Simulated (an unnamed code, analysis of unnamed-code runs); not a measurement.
## Charge state 0 of V_H (site 1) in BeH2 (Ibam)

Wanted: the geometry of V_H (site 1) at charge 0 in BeH2 (Ibam), and the states that it brings. We take a cell of 216 host atoms with 1 H taken out.

Calculated with the unnamed code; plane-wave PAW DFT, PBEsol; relaxation and single points of a defect supercell.

**1. The starting structure**

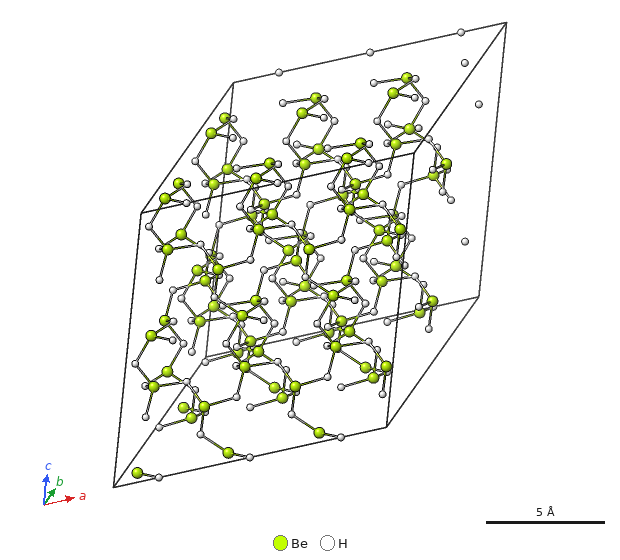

Start, viewed slightly off an axis; beryllium green, hydrogen white. Bonds to atoms that aren't drawn are left out. Some periodic images of atoms are drawn too.

The cell holds 215 atoms: 72 Be and 143 H. Its edges and angles: a = 11.980 Å, b = 12.225 Å, c = 12.225 Å, α = 76.1°, β = 70.9°, γ = 70.9°. It derives from BeH2 (space group Ibam). Nearest the centre at fractional (0.610, 0.532, 0.378): Be75 at 1.43 Å, Be109 at 1.44 Å, H116 at 2.13 Å, H100 at 2.32 Å, H156 at 2.33 Å, H84 at 2.38 Å, H125 at 2.41 Å, H123 at 2.48 Å.

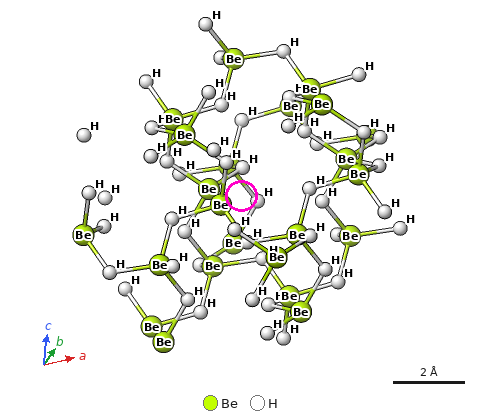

The atoms within 5 Å of the centre. A ring marks the centre wherever it is empty. Bonds to atoms that aren't drawn are left out.

The host's dielectric constants go in as inputs: (3.63, 3.74, 3.59) for the electrons alone, (4.37, 5.16, 5.26) with the ions, from a response run on this crystal (DFPT, PBEsol) at that run's own cell.

The cell's shortest repeat is 12.0 Å.

The run is spin-polarised, with the moment locked to 1 μB.

**2. Relaxing the atoms, PBEsol**

Each atom starts 0.03 Å or so off its site in a random direction. Forces are taken at the zone centre alone. The electron count is odd, so at least one spin is unpaired; this run locks the moment at 1 μB.

Input file q0_M1.relax_smeared/input.yaml:

```yaml
crystal:
  lattice:
    - [3.99332615, 0.0, 0.0]
    - [1.99666308, -4.37867977, 3.76888608]
    - [1.99666308, -4.37867977, -3.76888608]
  atoms:
    - { symbol: Be, position: [0.5, 0.25, 0.75] }
    - { symbol: Be, position: [0.5, 0.75, 0.25] }
    - { symbol: Be, position: [0.78681877, 0.8319065, 0.8319065] }
    - { symbol: Be, position: [0.54936823, 0.3319065, 0.3319065] }
    - { symbol: Be, position: [0.45063177, 0.6680935, 0.6680935] }
    - { symbol: Be, position: [0.21318123, 0.1680935, 0.1680935] }
    - { symbol: H, position: [0.65108562, 0.74354603, 0.43555533] }
    - { symbol: H, position: [0.65108562, 0.43555533, 0.74354603] }
    - { symbol: H, position: [0.16981302, 0.93555533, 0.24354603] }
    - { symbol: H, position: [0.83018698, 0.75645397, 0.06444467] }
    - { symbol: H, position: [0.92138069, 0.31972914, 0.31972914] }
    - { symbol: H, position: [0.43916103, 0.81972914, 0.81972914] }
    - { symbol: H, position: [0.07861931, 0.68027086, 0.68027086] }
    - { symbol: H, position: [0.56083897, 0.18027086, 0.18027086] }
    - { symbol: H, position: [0.16981302, 0.24354603, 0.93555533] }
    - { symbol: H, position: [0.83018698, 0.06444467, 0.75645397] }
    - { symbol: H, position: [0.34891438, 0.56444467, 0.25645397] }
    - { symbol: H, position: [0.34891438, 0.25645397, 0.56444467] }
  supercell: [3, 2, 2]
  defects: [{ vacancy: 123 }]
basis:
  ecutwfc: 420
  xc_grid: 2
hamiltonian:
  xc: pbesol
kpoints:
  mp_grid: { grid: [1, 1, 1] }
magnetization:
  spin_polarized: true
  initial_magnetization: 1
  spin_locking: { lock_magnetization: hard }
scf:
  occupations: { method: fermi_dirac, width: 0.01 }
  max_iter: 100
output:
  forces: true
  charged_corrections: { epsilon: [3.63, 3.74, 3.59], static_epsilon: [4.37, 5.16, 5.26] }
relax:
  f_tol: 0.01
  max_steps: 80
  random_displacement: { amplitude: 0.03, seed: 8 }
checkpoint:
  write: "../q0_M1.relax_smeared.run"
  compress: false
  write_wavefunctions: true
  write_every: 100000
```

The run is started by

```bash
dft run input.yaml --threads 4 --pin off --max-ram 7536MiB --backend cpu --events-out ev --progress --plain --runs-dir out
```

Numbers of over 12 decimals in the logs are rounded to 6 here.

Output:

```text
[... repeated set-up lines and file paths are left out, and long positions are rounded to six places ...]
Engine: dft, x86_64-unknown-linux-gnu
Pseudopotentials: kind: paw
Pseudopotential: Be, paw, valence charge 2, recommended cutoff 420 eV (normal), Be.paw
Pseudopotential: H, paw, valence charge 1, recommended cutoff 420 eV (normal), H.paw
Functional definition: PBEsol
  exchange = pbesol_x
  correlation = pbesol_c
Crystal: 215 atoms, lattice volume = 1581.620 Å³
Basis set: ecut = 420 eV, 30935 PW (Γ), exchange–correlation on 162×180×180 points (8 copies of the dense FFT grid, shifted against one another)
Bands: 359, of which v1, the nominal top of the filled ones, is band 144 counted from 1 (143 counted from 0)
Symmetry: 1 space group operations
k-points: 1
Non-local potential: Be, projectors of the file, l = 0: 2, l = 1: 2, l = 2: 1
Non-local potential: H, projectors of the file, l = 0: 2, l = 1: 1
PAW form: soft (Blöchl's): semilocal exchange-correlation on the pseudo side does not see the compensation charge
PAW frozen core: Be, regenerated for the run's functional, and the local potential with it (the file was generated under x = pbe(κ = 0.804, μ = 0.219515), c = pbe(β = 0.066725))
PAW one-centre angular grid: Be, 110 points (default); XC on 64 Gauss nodes
PAW one-centre angular grid: H, 110 points (default); XC on 64 Gauss nodes
Initial density: superposition of atomic densities (chi_scale 0.1, normalization cell, long waves kept (reshape's long-wave potential 0.02 eV rms))
Starting moments: Σ|m| = 1 μB on 215 of 215 sites
Initial wavefunctions: pseudopotential atomic-orbital guess
Functional: x = pbesol(κ = 0.804, μ = 0.123457), c = pbesol(β = 0.046)
SCF iter   1: F=—  HF=-8782.303445 eV  |F-HF|=—  |Δ(HF+E_count)|=         —  Δρ=4.34e-2 (↑4.29e-2 ↓4.34e-2)  dr2=1.01e2  dr2_m=9.14e-2  M=1.000 μB ∫|m|=1.032 μB  β_m=0.30  ethr=3.10e-3  ⟨swp⟩=6.0  Hψ=3816  notcnv=0  defer=198
preconditioner: auto → Resta (q_TF=auto, 2.053 Å⁻¹)  ε∞=2.6  [insulator: Δε(μ)=1.557 eV  Ē_g=12.379 eV  σ=0.010 eV  W_gap=1.00  n_scr=228 (ndim 8)  ℏωp=15.8 eV  f_vac=0.000  D(μ)=0.00/eV (n_scr^D=0)  ε∞_Penn≈2.6]
spin=Collinear: Resta preconditioning applied to the charge; magnetization (m = ρ↑ − ρ↓) channel mixes plain (no charge-response kernel on spin).
SCF iter   2: F=—  HF=-8764.610820 eV  |F-HF|=—  |Δ(HF+E_count)|=    1.77e1  Δρ=3.01e-2 (↑2.98e-2 ↓3.01e-2)  dr2=5.10e1  dr2_m=5.31e-2  M=1.000 μB ∫|m|=1.027 μB  β_m=0.65  ethr=3.10e-3  ⟨swp⟩=3.0  Hψ=1083  notcnv=0  defer=398
SCF iter   3: F=—  HF=-8747.204753 eV  |F-HF|=—  |Δ(HF+E_count)|=    1.74e1  Δρ=2.12e-3 (↑2.12e-3 ↓2.08e-3)  dr2=1.76e-1  dr2_m=4.00e-4  M=1.000 μB ∫|m|=1.065 μB  β_m=0.82  ethr=3.10e-3  ⟨swp⟩=2.0  Hψ=860  notcnv=0  defer=405
SCF iter   4: F=—  HF=-8747.336345 eV  |F-HF|=—  |Δ(HF+E_count)|=   1.32e-1  Δρ=4.44e-4 (↑4.44e-4 ↓4.40e-4)  dr2=1.53e-2  dr2_m=2.44e-5  M=1.000 μB ∫|m|=1.062 μB  β_m=0.91  ethr=6.12e-5  ⟨swp⟩=3.0  Hψ=1126  notcnv=0  defer=418
SCF iter   5: F=—  HF=-8747.352525 eV  |F-HF|=—  |Δ(HF+E_count)|=   1.62e-2  Δρ=7.71e-5 (↑7.68e-5 ↓7.71e-5)  dr2=5.67e-4  dr2_m=6.56e-7  M=1.000 μB ∫|m|=1.063 μB  β_m=0.88  ethr=5.34e-6  ⟨swp⟩=3.0  Hψ=602  notcnv=0  defer=418
SCF iter   6: F=—  HF=-8747.352643 eV  |F-HF|=—  |Δ(HF+E_count)|=   1.18e-4  Δρ=2.04e-5 (↑2.04e-5 ↓2.03e-5)  dr2=2.47e-5  dr2_m=1.05e-7  M=1.000 μB ∫|m|=1.063 μB  β_m=0.94  ethr=1.98e-7  ⟨swp⟩=2.0  Hψ=786  notcnv=0  defer=418
SCF iter   7: F=-8747.352693 eV  HF=-8747.352693 eV  |F-HF|=2.41e-7  |Δ(HF+E_count)|=   5.02e-5  Δρ=3.17e-6 (↑3.07e-6 ↓3.17e-6)  dr2=9.01e-7  dr2_m=2.31e-9  M=1.000 μB ∫|m|=1.063 μB  ethr=8.71e-10  ⟨swp⟩=4.0  Hψ=1302  notcnv=0
SCF 1 converged in 7 iterations: F = -8747.352693 eV  dr2 = 9.01e-7
  greatest PAW one-centre occupation: 0.385 electrons in one spin orbital (limit 2), on the Be atom at site 108 (counted from 0), in its partial waves of l = 0
relax step   1: F+E_penalty+E_count = -8747.35269320 eV  Δ(F+E_penalty+E_count) = +0.000e0 eV  max|allowed force component| = 7.821e-1 eV/Å  Δτ_max = 0.0000 Å  (7 SCF iters, dr2 threshold 2.50e-6 eV, accepted)
[... the SCF cycles and remarks between the steps are left out from here to the last step ...]
relax step   2: F+E_penalty+E_count = -8748.15523583 eV  Δ(F+E_penalty+E_count) = -8.025e-1 eV  max|allowed force component| = 3.231e-1 eV/Å  Δτ_max = 0.0737 Å  (5 SCF iters, dr2 threshold 3.82e-5 eV, accepted)
relax step   3: F+E_penalty+E_count = -8748.33666649 eV  Δ(F+E_penalty+E_count) = -1.814e-1 eV  max|allowed force component| = 3.954e-2 eV/Å  Δτ_max = 0.1208 Å  (6 SCF iters, dr2 threshold 6.52e-6 eV, accepted)
relax step   4: F+E_penalty+E_count = -8748.33305923 eV  Δ(F+E_penalty+E_count) = +3.607e-3 eV  max|allowed force component| = 1.986e-1 eV/Å  Δτ_max = 0.0864 Å  (6 SCF iters, rejected (line search))
relax step   5: F+E_penalty+E_count = -8748.33938394 eV  Δ(F+E_penalty+E_count) = -2.717e-3 eV  max|allowed force component| = 1.252e-2 eV/Å  Δτ_max = 0.0422 Å  (6 SCF iters, accepted)
SCF iter   1: F=—  HF=-8748.340517 eV  |F-HF|=—  |Δ(HF+E_count)|=         —  Δρ=2.48e-4 (↑2.42e-4 ↓2.48e-4)  dr2=2.31e-3  dr2_m=6.02e-6  M=1.000 μB ∫|m|=1.069 μB  β_m=0.30  ethr=6.49e-6  ⟨swp⟩=5.5  Hψ=2008  notcnv=0  defer=376
SCF iter   2: F=—  HF=-8748.340226 eV  |F-HF|=—  |Δ(HF+E_count)|=   2.92e-4  Δρ=1.77e-4 (↑1.72e-4 ↓1.77e-4)  dr2=1.17e-3  dr2_m=3.66e-6  M=1.000 μB ∫|m|=1.069 μB  β_m=0.65  ethr=8.03e-7  ⟨swp⟩=1.0  Hψ=826  notcnv=0  defer=375
SCF iter   3: F=—  HF=-8748.339920 eV  |F-HF|=—  |Δ(HF+E_count)|=   3.06e-4  Δρ=5.84e-6 (↑5.84e-6 ↓4.74e-6)  dr2=1.56e-6  dr2_m=8.61e-8  M=1.000 μB ∫|m|=1.069 μB  β_m=0.71  ethr=4.06e-7  ⟨swp⟩=2.0  Hψ=501  notcnv=0  defer=375
SCF iter   4: F=—  HF=-8748.339699 eV  |F-HF|=—  |Δ(HF+E_count)|=   2.21e-4  Δρ=2.10e-6 (↑2.10e-6 ↓1.71e-6)  dr2=1.75e-7  dr2_m=9.18e-9  M=1.000 μB ∫|m|=1.069 μB  β_m=0.86  ethr=3.48e-11  ⟨swp⟩=4.0  Hψ=1483  notcnv=0
SCF iter   5: F=-8748.339699 eV  HF=-8748.339699 eV  |F-HF|=1.54e-9  |Δ(HF+E_count)|=   1.16e-7  Δρ=2.98e-7 (↑2.40e-7 ↓2.98e-7)  dr2=5.53e-9  dr2_m=1.27e-10  M=1.000 μB ∫|m|=1.069 μB  ethr=3.48e-11  ⟨swp⟩=3.0  Hψ=1263  notcnv=0
SCF 6 converged in 5 iterations: F = -8748.339699 eV  dr2 = 5.53e-9
relax step   6: F+E_penalty+E_count = -8748.33969923 eV  Δ(F+E_penalty+E_count) = -3.153e-4 eV  max|allowed force component| = 3.667e-3 eV/Å  Δτ_max = 0.0177 Å  (5 SCF iters, accepted)
NSCF: frozen V_eff on 1 k-points
the band table was solved once a step of the walk had ended and its energy, with any forces and stress, was formed, with the checks that follow a solve (3146 applications of the Hamiltonian). They found nothing against the state; [...]
SCF converged after 5 iterations
Magnetization: 1.0000 μB (144.0000 up, 143.0000 down)
Absolute magnetization: 1.0691 μB (∫|ρ↑−ρ↓|, with the PAW one-centre terms)
Spin contamination: 0.0025 ħ² per cell (⟨S²⟩ above its minimum at these occupations)
Per-site moments (μB) at R_I (Å): [(0.000154618, 0.591639), (2.4695129925240827e-7, 0.591633), (-1.4220468187191979e-5, 0.591203), [... 212 left out ...]
Free energy (F): -8748.339699 eV
Harris-Foulkes:  -8748.339699 eV  (|F-HF|=1.54e-9)
Internal energy: -8748.339699 eV  (E = F + TS)
E sigma→0 (E₀):  -8748.339699 eV
Fermi energy:    2.021152 (↑ 2.598279, ↓ 0.890794) eV
--- Per-component energies (eV) ---
  E_band       = -999.383123
  E_kinetic    = 3395.415959
  E_local      = -3054.285367  (includes V_loc(G=0)·N_el)
  E_nonlocal   = 553.058632
  E_hartree    = 696.734111
  E_xc         = -2638.657931
  E_vxc        = -3094.392071  (∫ρ·V_xc dr)
  E_paw        = -4194.695788  (= ΣΔE_a)
  E_vpaw       = -192.462303  (= ΣTr[D̂ρ^β])
  E_aug_tail   = -0.186073  (compensation charges beyond the density's cutoff)
  E_ewald      = -3506.409498
  E_core_change = 0.686256  (= ΣΔE_core)
  E_smearing   = -0.000000  (= −TS)
  E_closure    = 0.000000  (closes the sum)
  Σ components = -8748.339699   (vs F -8748.339699, Δ=0.00e0)
--- Forces (eV/Å), atoms counted from 1 ---
  atom   1  Be     0.00055876    -0.00041508    -0.00035807
  atom   2  Be     0.00004288    -0.00006369    -0.00004012
  [... 72 atoms left out ...]
  atom  75  Be    -0.00029624    -0.00366703     0.00329660
  [... 8 atoms left out ...]
  atom  84  H     -0.00018928     0.00035630    -0.00085478
  [... 15 atoms left out ...]
  atom 100  H      0.00117331     0.00122783    -0.00012951
  [... 8 atoms left out ...]
  atom 109  Be    -0.00141204    -0.00029211     0.00223670
  [... 6 atoms left out ...]
  atom 116  H     -0.00150972     0.00089716    -0.00095367
  [... 6 atoms left out ...]
  atom 123  H     -0.00057571    -0.00061473     0.00056760
  [... 1 atom left out ...]
  atom 125  H      0.00090601    -0.00145948    -0.00112523
  [... 29 atoms left out ...]
  atom 155  H      0.00041506     0.00014794    -0.00014640
  atom 156  H      0.00097044     0.00317312    -0.00141617
  [... 40 atoms left out ...]
  atom 197  H     -0.00038710     0.00042578    -0.00007370
  [... 18 atoms left out ...]
  max |Σ_I F_I| component: 1.53e-5 eV/Å
--- Band table (eV) ---
  k-point 0 ↑: bands = ["-8.1283", "-7.2823", "-7.2798", "-7.2707", [... 351 left out ...] "12.5160", "12.5237", "12.5353", "12.5844"]
  k-point 0 ↓: bands = ["-8.1197", "-7.2779", "-7.2758", "-7.2666", [... 351 left out ...] "12.5302", "12.5449", "12.5576", "12.6164"]
--- Relaxed structure (6 steps of the walk, 5 accepted, 0 SCFs on fresh bases) ---
  F+E_penalty+E_count = -8748.33969923 eV   max|allowed force component| = 3.667e-3 eV/Å
  atoms:
    - { symbol: Be, position: [0.166967, 0.124536, 0.374589] }
    - { symbol: Be, position: [0.166695, 0.374655, 0.125020] }
    [... 72 atoms left out ...]
    - { symbol: Be, position: [0.590906, 0.418186, 0.417692] }
    [... 8 atoms left out ...]
    - { symbol: H, position: [0.476891, 0.412412, 0.408485] }
    [... 15 atoms left out ...]
    - { symbol: H, position: [0.611364, 0.375889, 0.531029] }
    [... 8 atoms left out ...]
    - { symbol: Be, position: [0.494257, 0.626527, 0.377676] }
    [... 6 atoms left out ...]
    - { symbol: H, position: [0.555143, 0.712849, 0.368426] }
    [... 6 atoms left out ...]
    - { symbol: H, position: [0.382079, 0.631577, 0.469010] }
    [... 1 atom left out ...]
    - { symbol: H, position: [0.452374, 0.621156, 0.282576] }
    [... 29 atoms left out ...]
    - { symbol: H, position: [0.812088, 0.415039, 0.407940] }
    - { symbol: H, position: [0.689945, 0.358438, 0.330728] }
    [... 40 atoms left out ...]
    - { symbol: H, position: [0.783144, 0.628351, 0.281991] }
    [... 18 atoms left out ...]
```

It took 97 s on 4 threads of Intel Xeon Platinum 8488C (Sapphire Rapids), shared host; peak memory 3.4 GiB; 6.1 min of CPU time.

Step by step:

```tsv
step	energy less that of the first step (eV)	largest force component (eV/Å)
1	0.0000	0.7821
2	-0.8025	0.3231
3	-0.9840	0.0395
4	-0.9804	0.1986
5	-0.9867	0.0125
6	-0.9870	0.0037
```

Relaxation step 4 was tried and not accepted.

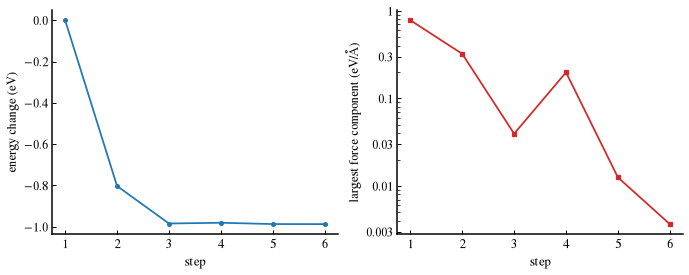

Energy and largest force along the relaxation.

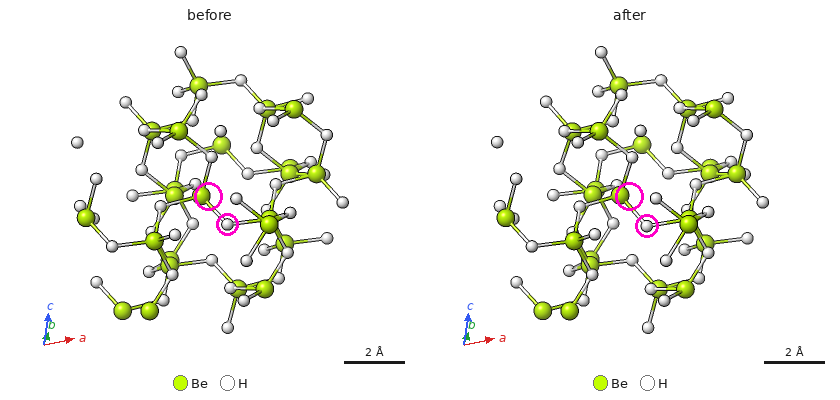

Before and after: the atoms that start within 5 Å of the centre. H156, which moves most, is ringed if it is among them. A ring with no atom in it marks the empty centre. Bonds to atoms that aren't drawn are left out.

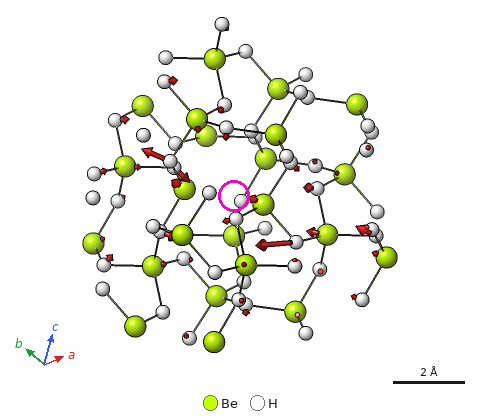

Displacements in the relaxation from the typed sites near the centre, exaggerated, the mean shift taken out; the longest in the cell stands for 0.22 Å. A ring marks the centre wherever it is empty. Bonds to atoms that aren't drawn are left out.

The atoms that moved most (Å, from the sites as typed, ahead of the random displacement, the mean shift of all atoms taken out):

```tsv
atom	dx	dy	dz	length
H156	0.003	-0.077	0.208	0.222
H123	-0.048	-0.096	0.063	0.125
H151	-0.060	-0.064	0.019	0.090
H125	0.008	0.059	-0.057	0.083
H116	0.027	0.073	-0.013	0.079
Be148	-0.014	-0.040	0.053	0.068
Be109	-0.050	-0.036	-0.010	0.062
H155	0.004	-0.028	0.052	0.059
```

The largest force component ends at 0.0037 eV/Å, within the tolerance of 0.01 eV/Å. The energy fell by 0.99 eV, counted from the randomly displaced start.

The atoms nearest to the centre after the run:

```tsv
atom	distance (Å)
Be75	1.429
Be109	1.487
H116	2.073
H156	2.160
H100	2.330
H125	2.369
H84	2.389
H155	2.470
H197	2.530
```

[end of part 1 of 2]

[Logs are printed without paths, hosts, clocks, repeated set-up lines and the standing remarks that a program may print on its own settings, such as how far it seeks lower states.]

[Hosts, paths, dates, database ids (printed as entryN), source tags and the programs' standing remarks are cut or masked in the printed files.]

[A defect's name tells the site on which it was built; relaxed atoms can leave that site.]

[For some hosts the program warned that the k-mesh of the response run may be too coarse for force constants and the static dielectric constant; such warnings are not shown here.]
